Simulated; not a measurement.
# The first electron to leave Ho¹²⁺

Aim: remove one electron from each of the outer sub-shells of Ho¹²⁺ ([Kr] 4d10 4f7 5s2) in turn, let the ion relax, and find the cheapest removal. The parent's configuration is the lowest that an earlier search found at this level.

The numbers are computed with a radial shooting solver on a logarithmic mesh, Libxc functionals (scalar-relativistic Kohn-Sham, r2SCAN, spin-polarised, spherical densities, finite nucleus; open shells are filled with parallel spins first), except any that are marked as measured or tabulated.

5 further runs of the same task are left out: 1 that didn't finish, 4 set aside as unsound or not needed.

### Step 1. What is computed

| Item | Value |
| --- | --- |
| element | holmium (Z = 67) |
| charge | +12 |
| electrons | 55 |
| configuration | [Kr] 4d10 4f7 5s2 |
| nuclear rms radius | 5.2022 fm |

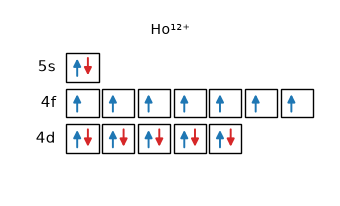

Outer shells as boxes.

In the logs a row gives level, spin channel, occupation and eigenvalue; Etot, Ekin, Encl (electron-nucleus), Eh (Hartree) and Exc are energies, all in hartree; err is the last residual, it the number of iterations.

### Step 2. The parent, Ho¹²⁺

The parent was computed earlier with the same settings: E = -12573.243577 hartree. Its outer levels (eV):

| level | occupation | energy (eV) |
| --- | --- | --- |
| 4p up | 3 | -544.92 |
| 4p down | 3 | -534.82 |
| 4d up | 5 | -395.98 |
| 4d down | 5 | -385.91 |
| 5s up | 1 | -247.44 |
| 5s down | 1 | -242.59 |
| 4f up | 7 | -230.35 |
| 4f down | 0 | -220.15 |

### Step 3. Remove 4f: [Kr] 4d10 4f6 5s2

Input:

```text
Z 67
configuration [Kr] 4d10 4f6 5s2
relativity scalar-relativistic
functional r2scan,r2scan
spin polarised
nucleus finite rms 5.2022 fm
c 137.035999084
```

Standard output:

```text
1s      1   1.0000       -2052.16302402
2s      1   1.0000        -352.48726040
2p      1   3.0000        -313.30081948
3s      1   1.0000         -86.99072356
3p      1   3.0000         -74.95410565
3d      1   5.0000         -59.65589073
4s      1   1.0000         -25.28258033
4p      1   3.0000         -21.23691688
4d      1   5.0000         -15.73862048
4f      1   6.0000          -9.61935404
5s      1   1.0000          -9.95947320
1s      2   1.0000       -2052.16389384
2s      2   1.0000        -352.48673050
2p      2   3.0000        -313.30019661
3s      2   1.0000         -86.82264220
3p      2   3.0000         -74.78608551
3d      2   5.0000         -59.52635843
4s      2   1.0000         -24.94593876
4p      2   3.0000         -20.90607289
4d      2   5.0000         -15.40886458
4f      2   0.0000          -9.28149132
5s      2   1.0000          -9.80620869
Etot -12564.205066563922
Ekin 13591.411795330816
Encl -30244.141202552626
Eh 4349.6869262225455
Exc -261.16258556465607
err 2.0554093064682956e-06
it 11
```

E − E(parent) = 245.95 eV.

### Step 4. Remove 5s: [Kr] 4d10 4f7 5s1

Settings, as their differences from step 3:

```diff
@@ -1,3 +1,3 @@
 Z 67
-configuration [Kr] 4d10 4f6 5s2
+configuration [Kr] 4d10 4f7 5s1
 relativity scalar-relativistic
```

Standard output:

```text
1s      1   1.0000       -2051.86239387
2s      1   1.0000        -352.12484794
2p      1   3.0000        -312.94583186
3s      1   1.0000         -86.57558154
3p      1   3.0000         -74.54029492
3d      1   5.0000         -59.24335866
4s      1   1.0000         -24.95795486
4p      1   3.0000         -20.92824555
4d      1   5.0000         -15.44980469
4f      1   7.0000          -9.35031767
5s      1   1.0000          -9.87589997
1s      2   1.0000       -2051.85746101
2s      2   1.0000        -352.12160139
2p      2   3.0000        -312.94192078
3s      2   1.0000         -86.38320334
3p      2   3.0000         -74.34759001
3d      2   5.0000         -59.09375683
4s      2   1.0000         -24.56232597
4p      2   3.0000         -20.53750027
4d      2   5.0000         -15.05270426
4f      2   0.0000          -8.92993300
5s      2   0.0000          -9.49333102
Etot -12564.032326165363
Ekin 13590.408791869007
Encl -30261.428074422955
Eh 4369.131681869954
Exc -262.14472548136825
err 5.095023824838022e-07
it 12
```

E − E(parent) = 250.65 eV.

### Step 5. Remove 4d: [Kr] 4d9 4f7 5s2

Settings, as their differences from step 4:

```diff
@@ -1,3 +1,3 @@
 Z 67
-configuration [Kr] 4d10 4f7 5s1
+configuration [Kr] 4d9 4f7 5s2
 relativity scalar-relativistic
```

Standard output:

```text
1s      1   1.0000       -2052.40442655
2s      1   1.0000        -352.70379976
2p      1   3.0000        -313.52508774
3s      1   1.0000         -87.07134727
3p      1   3.0000         -75.03774468
3d      1   5.0000         -59.75716768
4s      1   1.0000         -25.37068409
4p      1   3.0000         -21.32342533
4d      1   5.0000         -15.82360756
4f      1   7.0000          -9.68944222
5s      1   1.0000          -9.99130475
1s      2   1.0000       -2052.40532285
2s      2   1.0000        -352.66782381
2p      2   3.0000        -313.49701180
3s      2   1.0000         -86.86883034
3p      2   3.0000         -74.83192021
3d      2   5.0000         -59.58226995
4s      2   1.0000         -24.89998852
4p      2   3.0000         -20.86101090
4d      2   4.0000         -15.36538528
4f      2   0.0000          -9.23653598
5s      2   1.0000          -9.79459020
Etot -12558.481613766704
Ekin 13585.5512721267
Encl -30228.275456457224
Eh 4345.425526620805
Exc -261.18295605698637
err 2.0038680453740066e-06
it 11
```

E − E(parent) = 401.69 eV.

### Step 6. Remove 4p: [Ar] 3d10 4s2 4p5 4d10 4f7 5s2

Settings, as their differences from step 5:

```diff
@@ -1,3 +1,3 @@
 Z 67
-configuration [Kr] 4d9 4f7 5s2
+configuration [Ar] 3d10 4s2 4p5 4d10 4f7 5s2
 relativity scalar-relativistic
```

Standard output:

```text
1s      1   1.0000       -2052.59210615
2s      1   1.0000        -352.75019127
2p      1   3.0000        -313.58703754
3s      1   1.0000         -87.12213753
3p      1   3.0000         -75.08996976
3d      1   5.0000         -59.79853920
4s      1   1.0000         -25.40413746
4p      1   3.0000         -21.35454369
4d      1   5.0000         -15.84968714
4f      1   7.0000          -9.71436483
5s      1   1.0000          -9.99587682
1s      2   1.0000       -2052.55900354
2s      2   1.0000        -352.74199792
2p      2   3.0000        -313.56351922
3s      2   1.0000         -86.91187966
3p      2   3.0000         -74.87418990
3d      2   5.0000         -59.62543665
4s      2   1.0000         -24.91851887
4p      2   2.0000         -20.88033061
4d      2   5.0000         -15.38764662
4f      2   0.0000          -9.26186804
5s      2   1.0000          -9.80512023
Etot -12552.993677597726
Ekin 13579.221054954545
Encl -30214.441145305827
Eh 4343.138428623422
Exc -260.912015869867
err 2.345460200067127e-06
it 11
```

E − E(parent) = 551.03 eV.

### Step 7. Results

```csv
case,final configuration,Δ-SCF (eV),−ε of the level emptied (eV)
remove 4f,[Kr] 4d10 4f6 5s2,245.95,230.35
remove 5s,[Kr] 4d10 4f7 5s1,250.65,242.59
remove 4d,[Kr] 4d9 4f7 5s2,401.69,385.91
remove 4p,[Ar] 3d10 4s2 4p5 4d10 4f7 5s2,551.03,534.82
```

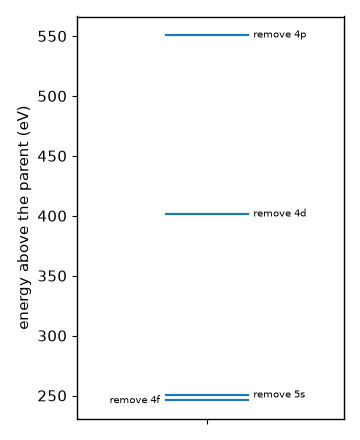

Cost of each removal (blue) and rearrangement (red).

The 4f electron leaves first, at 245.95 eV; the next cheapest, 5s, costs 250.65 eV. 4f is also the highest occupied level of the parent. NIST lists 263 eV (theoretical), between the same two configurations. Open shells are spherical and high-spin; term and fine-structure splittings are not resolved. Spin-orbit splitting is averaged out at the scalar-relativistic level.

Cost: 5 timed runs behind this took 0.14 to 0.15 s of wall time each (median 0.15 s), on one thread (processor not recorded).
